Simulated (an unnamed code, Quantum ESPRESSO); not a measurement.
# honeycomb InP, 3 layers, AB stacking in an electric field, part 4 of 6

How does honeycomb InP, 3 layers, AB stacking respond to a gate-like field without added charge?

Quantum ESPRESSO 7.5; plane-wave DFT, vdW-DF-cx, GBRV ultrasoft pseudopotentials made under PBE; geometry and cross-check by the unnamed code with PAW datasets.

So far. Step 5 (Band structure: no field): An edge by band count lies at the Fermi level or within reach of the smearing, so that band is partly filled. Step 5 (Band structure: no field): Along this path the valence top lies at K and the conduction bottom at Γ. The valence levels at K and Γ lie only 0.02 eV apart, so strain, functional or spin-orbit coupling can change their order.

## (6) Self-consistent run: field 0.1 V/Å

eamp is the field in Hartree atomic units (1 a.u. = 51.42 V/Å). With dipfield on, it is the field in the vacuum beside an isolated sheet. The run starts from the density of the one before.

Input file f1.in:

```
&control
  prefix = 'f1'
  outdir = './out'
  pseudo_dir = './pseudo'
  calculation = 'scf'
  tprnfor = .true.
  tefield = .true.
  dipfield = .true.
/
&system
  ibrav = 0
  nat = 6
  ntyp = 2
  ecutwfc = 40
  ecutrho = 200
  input_dft = 'vdw-df-cx'
  occupations = 'smearing'
  smearing = 'fd'
  degauss = 0.004
  edir = 3
  emaxpos = 0.97
  eopreg = 0.04
  eamp = 0.00194469
/
&electrons
  conv_thr = 1e-09
  mixing_beta = 0.4
  electron_maxstep = 120
  mixing_mode = 'plain'
  startingpot = 'file'
/
ATOMIC_SPECIES
  P   30.9738  p_pbe_v1.5.uspp.F.UPF
  In  114.8180  in_pbe_v1.4.uspp.F.UPF
CELL_PARAMETERS angstrom
  4.20074492351059 0.00000000000000 -0.00000000000000
  -2.10037246175530 3.63795181857869 -0.00000000000000
  -0.00000000000000 -0.00000000000000 25.10000000000000
ATOMIC_POSITIONS crystal
  P   0.666666666667 0.333333333333 0.352932631172
  In  0.333333333333 0.666666666667 0.376196406879
  P   -0.000000000000 -0.000000000000 0.485324009027
  In  0.666666666667 0.333333333333 0.513486295188
  P   0.666666666667 0.333333333333 0.623512368402
  In  0.333333333333 0.666666666667 0.648548289332
K_POINTS automatic
  6 6 1 0 0 0
```

Launch:

```sh
cp -r out/f0.save out/f1.save
OMP_NUM_THREADS=1 mpirun -n 4 pw.x -nk 2 -in f1.in > f1.out
```

What it wrote:

```text
[banner, memory and clock lines left out]
Program PWSCF v.7.5 starts
[...]
number of electrons       =        54.00
     number of Kohn-Sham states=           32
     kinetic-energy cutoff     =      40.0000  Ry
     charge density cutoff     =     200.0000  Ry
[...]
number of k points=    20  Fermi-Dirac smearing, width (Ry)=  0.0040
[...]
Dense  grid:   123579 G-vectors     FFT dimensions: (  36,  36, 216)
[...]
The initial density is read from file :
[...]
negative rho (up, down):  2.333E-04 0.000E+00
[...]
Starting wfcs are   39 randomized atomic wfcs
[...]
negative rho (up, down):  2.364E-04 0.000E+00
[...]
estimated scf accuracy    <       0.09997974 Ry
[...]
negative rho (up, down):  1.689E-04 0.000E+00
[...]
estimated scf accuracy    <      39.90884930 Ry
[...]
negative rho (up, down):  1.679E-04 0.000E+00
[...]
estimated scf accuracy    <       0.01210406 Ry
[...]
negative rho (up, down):  1.655E-04 0.000E+00
[...]
estimated scf accuracy    <       0.03373774 Ry
[...]
negative rho (up, down):  1.663E-04 0.000E+00
[...]
estimated scf accuracy    <       0.02081439 Ry
[...]
negative rho (up, down):  1.691E-04 0.000E+00
[...]
estimated scf accuracy    <       0.01328500 Ry
[...]
negative rho (up, down):  1.716E-04 0.000E+00
[...]
estimated scf accuracy    <       0.00773591 Ry
[...]
negative rho (up, down):  1.809E-04 0.000E+00
[...]
estimated scf accuracy    <       0.00603038 Ry
[...]
negative rho (up, down):  1.918E-04 0.000E+00
[...]
estimated scf accuracy    <       0.00254912 Ry
[...]
negative rho (up, down):  2.241E-04 0.000E+00
[...]
estimated scf accuracy    <       0.00062481 Ry
[...]
negative rho (up, down):  2.261E-04 0.000E+00
[...]
estimated scf accuracy    <       0.00004020 Ry
[...]
negative rho (up, down):  2.292E-04 0.000E+00
[...]
estimated scf accuracy    <       0.00002089 Ry
[...]
negative rho (up, down):  2.327E-04 0.000E+00
[...]
estimated scf accuracy    <       0.00000913 Ry
[...]
negative rho (up, down):  2.350E-04 0.000E+00
[...]
estimated scf accuracy    <       0.00000492 Ry
[...]
negative rho (up, down):  2.354E-04 0.000E+00
[...]
estimated scf accuracy    <       0.00000001 Ry
[...]
negative rho (up, down):  2.356E-04 0.000E+00
[...]
estimated scf accuracy    <       0.00000007 Ry
[...]
negative rho (up, down):  2.357E-04 0.000E+00
[...]
estimated scf accuracy    <       0.00000001 Ry
[...]
negative rho (up, down):  2.357E-04 0.000E+00
[...]
estimated scf accuracy    <          1.9E-09 Ry
[...]
negative rho (up, down):  2.357E-04 0.000E+00
[...]
Computed dipole along edir(3) :
        Dipole                0.5650 Ry au,          1.4362 Debye
        Dipole field          0.0027 Ry au,
        E field amplitude [Ha a.u.]:  1.9447E-03
        Potential amp.       -0.0727 Ry
        Total length         45.5348 bohr
[...]
the Fermi energy is     0.1159 ev
!    total energy              =    -446.43586685 Ry
     estimated scf accuracy    <          6.4E-11 Ry
     smearing contrib. (-TS)   =      -0.00067718 Ry
     internal energy E=F+TS    =    -446.43518967 Ry
[...]
one-electron contribution =   -2134.35328982 Ry
     hartree contribution      =    1089.60643838 Ry
     xc contribution           =    -130.36200006 Ry
     ewald contribution        =     728.67430955 Ry
     electric field correction =      -0.00064773 Ry
     convergence has been achieved in  19 iterations
     negative rho (up, down):  2.357E-04 0.000E+00
[...]
Total force =     0.002511     Total SCF correction =     0.000032
[...]
```

Numbers from this step:

- free energy: -6074.0694 eV
- energy at zero smearing: -6074.0648 eV
- Fermi energy: 0.1159 eV
- dipole along the normal: 0.2990 e·Å
- valence top, on the run's zero: -0.03798 eV
- conduction bottom, on the run's zero: 0.1712 eV
- gap by band count: 0.2091 eV

The dipole goes from 0.2115 to 0.2990 e Å, 0.8746 e Å per V/Å.

## (7) Potential by pp.x

Input file f1.pot.in:

```
&inputpp
  prefix = 'f1'
  outdir = './out'
  filplot = 'f1.pot.dat'
  plot_num = 11
/
```

Launch:

```sh
OMP_NUM_THREADS=1 mpirun -n 4 pp.x -in f1.pot.in > f1.pot.out
```

This step gave:

* slope of the potential above: 0.1003 eV/Å
* upper vacuum line continued to the top atoms, over the valence top: 3.233 eV
* slope of the potential below: 0.09994 eV/Å
* lower vacuum line continued to the bottom atoms, over the valence top: 6.033 eV

The slope in the vacuum is 0.100 eV/Å for an applied 0.10 V/Å, as it should be.

## (8) Ground state: field 0.2 V/Å

f2.in is the input of step 6 with these lines changed:

```diff
@@ -1,3 +1,3 @@
 &control
-  prefix = 'f1'
+  prefix = 'f2'
   outdir = './out'
@@ -22,3 +22,3 @@
   eopreg = 0.04
-  eamp = 0.00194469
+  eamp = 0.00388938
 /
```

Launch:

```sh
cp -r out/f0.save out/f2.save
OMP_NUM_THREADS=1 mpirun -n 4 pw.x -nk 2 -in f2.in > f2.out
```

What it wrote:

```text
[banner, memory and clock lines left out]
Program PWSCF v.7.5 starts
[...]
number of electrons       =        54.00
     number of Kohn-Sham states=           32
     kinetic-energy cutoff     =      40.0000  Ry
     charge density cutoff     =     200.0000  Ry
[...]
number of k points=    20  Fermi-Dirac smearing, width (Ry)=  0.0040
[...]
Dense  grid:   123579 G-vectors     FFT dimensions: (  36,  36, 216)
[...]
The initial density is read from file :
[...]
negative rho (up, down):  2.333E-04 0.000E+00
[...]
Starting wfcs are   39 randomized atomic wfcs
[...]
negative rho (up, down):  2.344E-04 0.000E+00
[...]
estimated scf accuracy    <       0.24717646 Ry
[...]
negative rho (up, down):  1.318E-04 0.000E+00
[...]
estimated scf accuracy    <      73.08379346 Ry
[...]
negative rho (up, down):  1.285E-04 0.000E+00
[...]
estimated scf accuracy    <       0.03879029 Ry
[...]
negative rho (up, down):  1.287E-04 0.000E+00
[...]
estimated scf accuracy    <       0.04793095 Ry
[...]
negative rho (up, down):  1.299E-04 0.000E+00
[...]
estimated scf accuracy    <       0.06191246 Ry
[...]
negative rho (up, down):  1.317E-04 0.000E+00
[...]
estimated scf accuracy    <       0.04965281 Ry
[...]
negative rho (up, down):  1.337E-04 0.000E+00
[...]
estimated scf accuracy    <       0.03303920 Ry
[...]
negative rho (up, down):  1.369E-04 0.000E+00
[...]
estimated scf accuracy    <       0.02057250 Ry
[...]
negative rho (up, down):  1.407E-04 0.000E+00
[...]
estimated scf accuracy    <       0.01320183 Ry
[...]
negative rho (up, down):  1.746E-04 0.000E+00
[...]
estimated scf accuracy    <       0.00734127 Ry
[...]
negative rho (up, down):  1.930E-04 0.000E+00
[...]
estimated scf accuracy    <       0.00003018 Ry
[...]
negative rho (up, down):  2.042E-04 0.000E+00
[...]
estimated scf accuracy    <       0.00017954 Ry
[...]
negative rho (up, down):  2.214E-04 0.000E+00
[...]
estimated scf accuracy    <       0.00002389 Ry
[...]
negative rho (up, down):  2.318E-04 0.000E+00
[...]
estimated scf accuracy    <       0.00001112 Ry
[...]
negative rho (up, down):  2.352E-04 0.000E+00
[...]
estimated scf accuracy    <       0.00000187 Ry
[...]
negative rho (up, down):  2.367E-04 0.000E+00
[...]
estimated scf accuracy    <       0.00000004 Ry
[...]
negative rho (up, down):  2.369E-04 0.000E+00
[...]
estimated scf accuracy    <          7.6E-09 Ry
[...]
negative rho (up, down):  2.372E-04 0.000E+00
[...]
estimated scf accuracy    <       0.00000002 Ry
[...]
negative rho (up, down):  2.370E-04 0.000E+00
[...]
Computed dipole along edir(3) :
        Dipole                0.7297 Ry au,          1.8547 Debye
        Dipole field          0.0035 Ry au,
        E field amplitude [Ha a.u.]:  3.8894E-03
        Potential amp.        0.0316 Ry
        Total length         45.5348 bohr
[...]
the Fermi energy is     0.1413 ev
!    total energy              =    -446.43838438 Ry
     estimated scf accuracy    <          2.0E-10 Ry
     smearing contrib. (-TS)   =      -0.00062353 Ry
     internal energy E=F+TS    =    -446.43776085 Ry
[...]
one-electron contribution =   -2134.36291044 Ry
     hartree contribution      =    1089.61720788 Ry
     xc contribution           =    -130.36327660 Ry
     ewald contribution        =     728.67430955 Ry
     electric field correction =      -0.00309124 Ry
     convergence has been achieved in  19 iterations
     negative rho (up, down):  2.370E-04 0.000E+00
[...]
Total force =     0.002996     Total SCF correction =     0.000061
[...]
```

Read from the output:

* free energy: -6074.1037 eV
* energy at zero smearing: -6074.0994 eV
* Fermi energy: 0.1413 eV
* dipole along the normal: 0.3861 e·Å
* valence top, on the run's zero: -0.02132 eV
* conduction bottom, on the run's zero: 0.1983 eV
* gap by band count: 0.2196 eV

The dipole goes from 0.2115 to 0.3861 e Å, 0.8730 e Å per V/Å.

## (9) Electrostatic potential

Input file f2.pot.in:

```
&inputpp
  prefix = 'f2'
  outdir = './out'
  filplot = 'f2.pot.dat'
  plot_num = 11
/
```

Launch:

```sh
OMP_NUM_THREADS=1 mpirun -n 4 pp.x -in f2.pot.in > f2.pot.out
```

Numbers from this step:

| Item | Value |
| --- | --- |
| slope of the potential above | 0.2002 eV/Å |
| upper vacuum line continued to the top atoms, over the valence top | 3.081 eV |
| slope of the potential below | 0.1999 eV/Å |
| lower vacuum line continued to the bottom atoms, over the valence top | 6.170 eV |

The slope in the vacuum is 0.200 eV/Å for an applied 0.20 V/Å, as it should be.

## (10) Band structure: field 0.2 V/Å

Input file f2.bands.in:

```
&control
  prefix = 'f2.bands'
  outdir = './out'
  pseudo_dir = './pseudo'
  calculation = 'bands'
  tefield = .true.
  dipfield = .true.
/
&system
  ibrav = 0
  nat = 6
  ntyp = 2
  ecutwfc = 40
  ecutrho = 200
  input_dft = 'vdw-df-cx'
  occupations = 'smearing'
  smearing = 'fd'
  degauss = 0.004
  edir = 3
  emaxpos = 0.97
  eopreg = 0.04
  eamp = 0.00388938
  nbnd = 33
/
&electrons
  conv_thr = 1e-07
  mixing_beta = 0.4
  electron_maxstep = 120
  mixing_mode = 'local-TF'
/
ATOMIC_SPECIES
  P   30.9738  p_pbe_v1.5.uspp.F.UPF
  In  114.8180  in_pbe_v1.4.uspp.F.UPF
CELL_PARAMETERS angstrom
  4.20074492351059 0.00000000000000 -0.00000000000000
  -2.10037246175530 3.63795181857869 -0.00000000000000
  -0.00000000000000 -0.00000000000000 25.10000000000000
ATOMIC_POSITIONS crystal
  P   0.666666666667 0.333333333333 0.352932631172
  In  0.333333333333 0.666666666667 0.376196406879
  P   -0.000000000000 -0.000000000000 0.485324009027
  In  0.666666666667 0.333333333333 0.513486295188
  P   0.666666666667 0.333333333333 0.623512368402
  In  0.333333333333 0.666666666667 0.648548289332
K_POINTS crystal_b
4
  0.0000000000 0.0000000000 0.0000000000 14
  0.5000000000 0.0000000000 0.0000000000 14
  0.3333333333 0.3333333333 0.0000000000 14
  0.0000000000 0.0000000000 0.0000000000 1
```

Launch:

```sh
cp -r out/f2.save out/f2.bands.save
cp out/f2.xml out/f2.bands.xml
OMP_NUM_THREADS=1 mpirun -n 4 pw.x -nk 4 -in f2.bands.in > f2.bands.out
```

What it wrote:

```text
[banner, memory and clock lines left out]
Program PWSCF v.7.5 starts
[citation notice left out]

[...]
bravais-lattice index     =            0
     lattice parameter (alat)  =       7.9383  a.u.
     unit-cell volume          =    2588.5322 (a.u.)^3
     number of atoms/cell      =            6
     number of atomic types    =            2
     number of electrons       =        54.00
     number of Kohn-Sham states=           33
     kinetic-energy cutoff     =      40.0000  Ry
     charge density cutoff     =     200.0000  Ry
     Exchange-correlation= VDW-DF-CX
                           (   1   4  27   0   1   0   0)

[...]
PseudoPot. # 1 for P  read from file:
     ./pseudo/p_pbe_v1.5.uspp.F.UPF
     Pseudo is Ultrasoft + core correction, Zval =  5.0
     Generated by new atomic code, or converted to UPF format
     Using radial grid of  903 points,  6 beta functions with:
                l(1) =   0
                l(2) =   0
                l(3) =   1
                l(4) =   1
                l(5) =   2
                l(6) =   2
     Q(r) pseudized with  8 coefficients,  rinner =    1.300   1.300   1.300
                                                       1.300   1.300

     PseudoPot. # 2 for In read from file:
     ./pseudo/in_pbe_v1.4.uspp.F.UPF
     Pseudo is Ultrasoft + core correction, Zval = 13.0
     Generated by new atomic code, or converted to UPF format
     Using radial grid of  889 points,  6 beta functions with:
                l(1) =   0
                l(2) =   0
                l(3) =   1
                l(4) =   1
                l(5) =   2
                l(6) =   2
     Q(r) pseudized with  6 coefficients,  rinner =    1.400   1.400   1.400
                                                       1.400   1.400

     atomic species   valence    mass     pseudopotential
     P                 5.00    30.97380     P ( 1.00)
     In               13.00   114.81800     In( 1.00)

     No symmetry found

[...]
number of k points=    43  Fermi-Dirac smearing, width (Ry)=  0.0040
[...]
Dense  grid:   123579 G-vectors     FFT dimensions: (  36,  36, 216)

     Smooth grid:    88379 G-vectors     FFT dimensions: (  32,  32, 192)

     The potential is recalculated from file :
     ./out/f2.bands.save/charge-density

     negative rho (up, down):  2.370E-04 0.000E+00

     %%%%%%%%%%%%%%%%%%%%%%%%%%%%%%%%%%%%%%%%%%%%%%%%%%%%%%%%%%%%%%%%%%%%%%%%
     %                                                                      %
     % You are using vdW-DF, which was implemented by the Thonhauser group. %
     % possible and the two reviews that describe the various versions:     %
     %                                                                      %
     %                                                                      %
     % If you are calculating stress with vdW-DF, please also cite:         %
     %                                                                      %
     %                                                                      %
     %%%%%%%%%%%%%%%%%%%%%%%%%%%%%%%%%%%%%%%%%%%%%%%%%%%%%%%%%%%%%%%%%%%%%%%%

     %%%%%%%%%%%%%%%%%%%%%%%%%%%%%%%%%%%%%%%%%%%%%%%%%%%%%%%%%%%%%%%%%%%%%%%%
     %                                                                      %
     %  vdW-DF NEWS:                                                        %
     %                                                                      %
     %  * vdW-DF3 is now available. DOI: 10.1021/acs.jctc.0c00471           %
     %    use with input_dft = 'vdW-DF3-opt1' or 'vdW-DF3-opt2'             %
     %                                                                      %
     %  * Unscreened and range-separated hybrid vdW-DF-cx functionals       %
     %    DOI: 10.1063/1.4986522 and 10.1088/1361-648X/ac2ad2               %
     %    use with input_dft = 'vdW-DF-cx0'    and 'vdW-DF-ahcx'            %
     %  * Unscreened and range-separated hybrid vdW-DF2-b86r functionals    %
     %    DOI: 10.1063/1.4986522 and DOI: 10.1103/PhysRevX.12.041003        %
     %    use with input_dft = 'vdW-DF2-br0' and 'vdW-DF2-ahbr'             %
     %                                                                      %
     %%%%%%%%%%%%%%%%%%%%%%%%%%%%%%%%%%%%%%%%%%%%%%%%%%%%%%%%%%%%%%%%%%%%%%%%

     Adding external electric field

     Computed dipole along edir(3) :
        Dipole                0.7297 Ry au,          1.8547 Debye
        Dipole field          0.0035 Ry au,

        E field amplitude [Ha a.u.]:  3.8894E-03
        Potential amp.        0.0316 Ry
        Total length         45.5348 bohr

     Starting wfcs are   39 randomized atomic wfcs

     Band Structure Calculation
     Davidson diagonalization with overlap

     ethr =  1.85E-10,  avg # of iterations = 64.4

     End of band structure calculation

          k = 0.0000 0.0000 0.0000 ( 10925 PWs)   bands (ev):

   -15.3454 -15.2465 -15.2465 -15.1416 -15.1416 -14.2568 -14.1503 -14.1503
   -14.0441 -14.0441 -13.9231 -13.8106 -13.8106 -13.7096 -13.7096 -11.7546
   -10.5270  -9.8484  -4.6977  -2.6747  -1.6693  -1.6693  -1.2314  -0.4170
    -0.4170  -0.0322  -0.0322   0.1981   1.0538   1.3700   1.8285   3.4911
     3.4911

          k = 0.0357 0.0206 0.0000 ( 10931 PWs)   bands (ev):

   -15.3453 -15.2467 -15.2459 -15.1419 -15.1413 -14.2565 -14.1509 -14.1497
   -14.0444 -14.0438 -13.9227 -13.8109 -13.8099 -13.7099 -13.7094 -11.7432
   -10.5155  -9.8377  -4.6933  -2.6871  -1.8155  -1.6915  -1.2347  -0.4667
    -0.4432  -0.1775  -0.0492   0.2789   1.1308   1.5077   1.8655   3.4503
     3.5294

[...]
```

This step gave:

| Item | Value |
| --- | --- |
| valence top, on the run's zero | -0.01818 eV |
| conduction bottom, on the run's zero | 0.1981 eV |
| gap by band count | 0.2163 eV |

Band numbers count within the set of bands kept for display. Electronic bands along the path, in eV, zero at the highest filled level of the SCF mesh; v1 is the highest filled band, c1 the lowest empty one:

```csv
point,v4,v3,v2,v1,c1,c2,c3,c4
Γ,-0.40,-0.40,-0.01,-0.01,0.22,1.08,1.39,1.85
M,-1.77,-1.16,-1.16,-0.29,0.41,1.22,1.40,2.76
K,-2.81,-2.32,-0.53,0.00,0.36,1.99,2.99,3.66
Γ,-0.40,-0.40,-0.01,-0.01,0.22,1.08,1.39,1.85
```

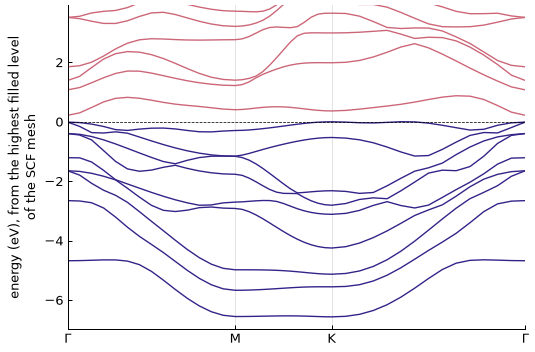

Electronic bands along the path; lines of filled and empty bands in two colours.

An edge by band count lies at the Fermi level or within reach of the smearing, so that band is partly filled.

Upper empty bands that drop with the field can be states of the vacuum, held by the sawtooth; they depend on the cell's width.

Along this path the valence top lies between K and Γ and the conduction bottom at Γ. The valence levels at K and Γ lie only 0.01 eV apart, so strain, functional or spin-orbit coupling can change their order.

[end of part 4 of 6]

[Logs are printed without paths, hosts, clocks, repeated set-up lines and the standing remarks that a program may print on its own settings, such as how far it seeks lower states.]

[Hosts, paths, dates, database ids (printed as entryN), source tags and the programs' standing remarks are cut or masked in the printed files.]

[Maps of the electrostatic potential energy from the unnamed code leave out the sawtooth potential of an applied field or a dipole correction, so their vacuum need not be flat; planar profiles and work functions include it.]
